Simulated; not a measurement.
**The cluster Li2H (doublet): one molecule under many settings**

Aim: run the cluster Li2H (doublet) under a spread of inputs, and see what each costs and gives.

Program: an electronic-structure code, Gaussian basis. Level of theory: the settings change from run to run. These are calculated values, not measurements.

### 1 The relaxed structure

The structure was relaxed beforehand with PBE-D4 in a triple-zeta def2 set.

3 atoms, charge 0, spin multiplicity 2.

Atoms are counted from 1 here; the program's logs count them from 0.

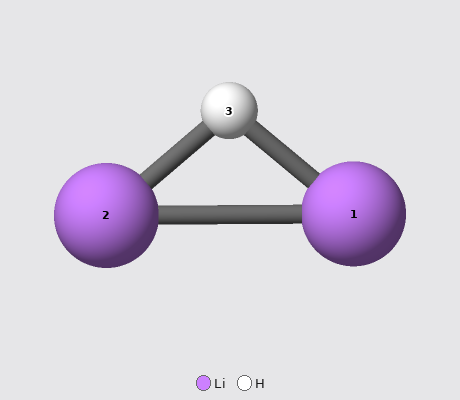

The structure; lithium purple, hydrogen white; atoms are numbered from 1 in the order of the file.

### 2 PBEsol/6-31G

Set apart from the defaults: restricted open-shell orbitals, atoms shaken by 0.08 Å.

in.yaml

```yaml
crystal:
  periodic: [false, false, false]
  atoms:
    - {symbol: Li, position_ang: [-0.068351, -0.793984, -1.009782]}
    - {symbol: Li, position_ang: [-0.558058, 0.443094, 1.070751]}
    - {symbol: H, position_ang: [0.536979, 0.484809, 0.075280]}
basis:
  gaussian: {orbitals: 6-31G}
magnetization: {spin_polarized: false, initial_magnetization: 1}
hamiltonian: {xc: {name: PBEsol}}
scf: {omitted_lower_state_checks: [starts]}
output: {forces: true}
```

Started as:

```console
> dft run in.yaml --threads 4 --pin off --events-out ev --progress --plain --max-ram 3916MiB
```

Log:

```text
Functional definition: PBEsol
  name "PBEsol"
  cite "Perdew et al., Phys. Rev. Lett. 100, 136406 (2008) doi:10.1103/PhysRevLett.100.136406"
  cite "Perdew, Burke & Ernzerhof, Phys. Rev. Lett. 77, 3865 (1996) doi:10.1103/PhysRevLett.77.3865"
  parent pbesol
  exchange = pbesol_x
  correlation = pbesol_c
these checks for a lower state are left out or cut short: starts
284 factors; integrals over basis functions are off by at most 4.8e-5 eV
mean field evaluation 1: about -417.8926 eV, gradient 1.3e1 eV
mean field evaluation 2: about -417.8843 eV, gradient 1.3e1 eV
mean field evaluation 4: about -418.8130 eV, gradient 1.1e0 eV
mean field evaluation 8: about -418.8313 eV, gradient 1.3e-2 eV
mean field -418.83125399 eV, -15.3917646900 hartree, gradient 7.3e-6 eV, S^2 0.750000; 0 other end points of the search recorded, 0 dependent functions left out
the calculation of the forces begins
reference -418.83129421 eV, -15.3917661680 hartree; 4, 3 occupied and 16, 17 virtual orbitals, 284 factors
Total energy: -418.83129421 eV, -15.3917661680 hartree
Atom 0 at    -0.068351    -0.793984    -1.009782 Å, force     0.098537    -0.113359    -0.242095 eV/Å
Atom 1 at    -0.558058     0.443094     1.070751 Å, force    -1.272500     0.129261     1.388266 eV/Å
Atom 2 at     0.536979     0.484809     0.075280 Å, force     1.173962    -0.015903    -1.146171 eV/Å
Dipole moment:     0.201514     0.178781     0.039639 e Å
Checks for a lower state left out: starts
```

Wall time 0.15 s (4 threads of Intel Xeon 6975P-C, shared host).

Largest force 1.888 eV/Å, dipole 1.31 D.

### 3 LC-wPBE/def2-SVP

Set apart from the defaults: multiplicity 4, relativity set to scalar.

in.yaml

```yaml
crystal:
  periodic: [false, false, false]
  atoms:
    - {symbol: Li, position_ang: [-0.052118, -0.875407, -1.028767]}
    - {symbol: Li, position_ang: [-0.575875, 0.509866, 1.110275]}
    - {symbol: H, position_ang: [0.627993, 0.365531, -0.081508]}
basis:
  gaussian: {orbitals: def2-SVP}
magnetization: {spin_polarized: true, initial_magnetization: 3}
hamiltonian: {xc: {name: LC-wPBE}, pseudopotentials: {relativity: scalar}}
scf: {omitted_lower_state_checks: [starts]}
output: {forces: true}
```

Same command.

Log (excerpt; [...] marks lines left out):

```text
Functional definition: LC-wPBE
  name "LC-wPBE"
  cite "Vydrov & Scuseria, J. Chem. Phys. 125, 234109 (2006) doi:10.1063/1.2409292"
  cite "Heyd & Scuseria, J. Chem. Phys. 120, 7274 (2004) doi:10.1063/1.1668634"
  cite "Ernzerhof & Perdew, J. Chem. Phys. 109, 3313 (1998) doi:10.1063/1.476928"
  cite "Perdew, Burke & Ernzerhof, Phys. Rev. Lett. 77, 3865 (1996) doi:10.1103/PhysRevLett.77.3865"
  parent pbe
[...]
310 factors; integrals over basis functions are off by at most 8.5e-4 eV
163 factors; integrals over basis functions are off by at most 5.0e-5 eV
[...]
mean field -418.17490579 eV, -15.3676443387 hartree, gradient 1.1e-7 eV, S^2 3.750007; 1 other end points of the search recorded, 0 dependent functions left out
[...]
reference -418.17490580 eV, -15.3676443390 hartree; 5, 2 occupied and 18, 21 virtual orbitals, 310 factors
Total energy: -418.17490580 eV, -15.3676443390 hartree
Relativity: scalar
Atom 0 at    -0.052118    -0.875407    -1.028767 Å, force    -0.508487    -1.096753    -0.915265 eV/Å
Atom 1 at    -0.575875     0.509866     1.110275 Å, force    -1.011164     0.216684     1.117981 eV/Å
Atom 2 at     0.627993     0.365531    -0.081508 Å, force     1.519651     0.880069    -0.202716 eV/Å
Dipole moment:     0.575962     0.334595    -0.075147 e Å
Checks for a lower state left out: starts
```

Run time: 0.65 s. Hardware: 4 threads of Intel Xeon 6975P-C, shared host.

Largest force 1.768 eV/Å, dipole 3.22 D, ⟨S²⟩ 3.750.

### 4 B97/def2-SVPD

Options: multiplicity 4.

Edit in.yaml of step 3 so:

```diff
@@ -7,6 +7,5 @@
 basis:
-  gaussian: {orbitals: def2-SVP}
+  gaussian: {orbitals: def2-SVPD}
 magnetization: {spin_polarized: true, initial_magnetization: 3}
-hamiltonian: {xc: {name: LC-wPBE}, pseudopotentials: {relativity: scalar}}
+hamiltonian: {xc: {name: B97}}
 scf: {omitted_lower_state_checks: [starts]}
-output: {forces: true}
```

Same command.

Log (excerpt; [...] marks lines left out):

```text
Functional definition: B97
  name "B97"
  cite "Becke, J. Chem. Phys. 107, 8554 (1997) doi:10.1063/1.475007"
[...]
      + integral(e_c_pw_opposite_spin*poly(b97_u_opposite, cos0, cos1, cos2))
[...]
362 factors; their error is unknown
[...]
mean field -419.16922906 eV, -15.4041850449 hartree, gradient 6.7e-6 eV, S^2 3.750017; 1 other end points of the search recorded, 0 dependent functions left out
reference -419.16928905 eV, -15.4041872494 hartree; 5, 2 occupied and 27, 30 virtual orbitals, 362 factors
Total energy: -419.16928905 eV, -15.4041872494 hartree
Checks for a lower state left out: starts
```

Wall time 1.9 s (4 threads of Intel Xeon 6975P-C, shared host).

⟨S²⟩ 3.750.

### 5 All runs side by side

```csv
level,charge,multiplicity,geometry,functions,energy (eV),time
PBEsol/6-31G,0,2,shaken,20,-418.831,0.15 s
LC-wPBE/def2-SVP,0,4,relaxed,23,-418.175,0.65 s
B97/def2-SVPD,0,4,relaxed,32,-419.169,1.9 s
```

### 6 What came out

```
quantity                 value
    runs                     3
quickest  PBEsol/6-31G, 0.15 s
 slowest  B97/def2-SVPD, 1.9 s
```

**Reading.** The runs differ in state or geometry as well as level, so their energies can't be set against each other. B97/def2-SVPD took 12 times as long as PBEsol/6-31G. The jobs differ in tasks and options as well as level.
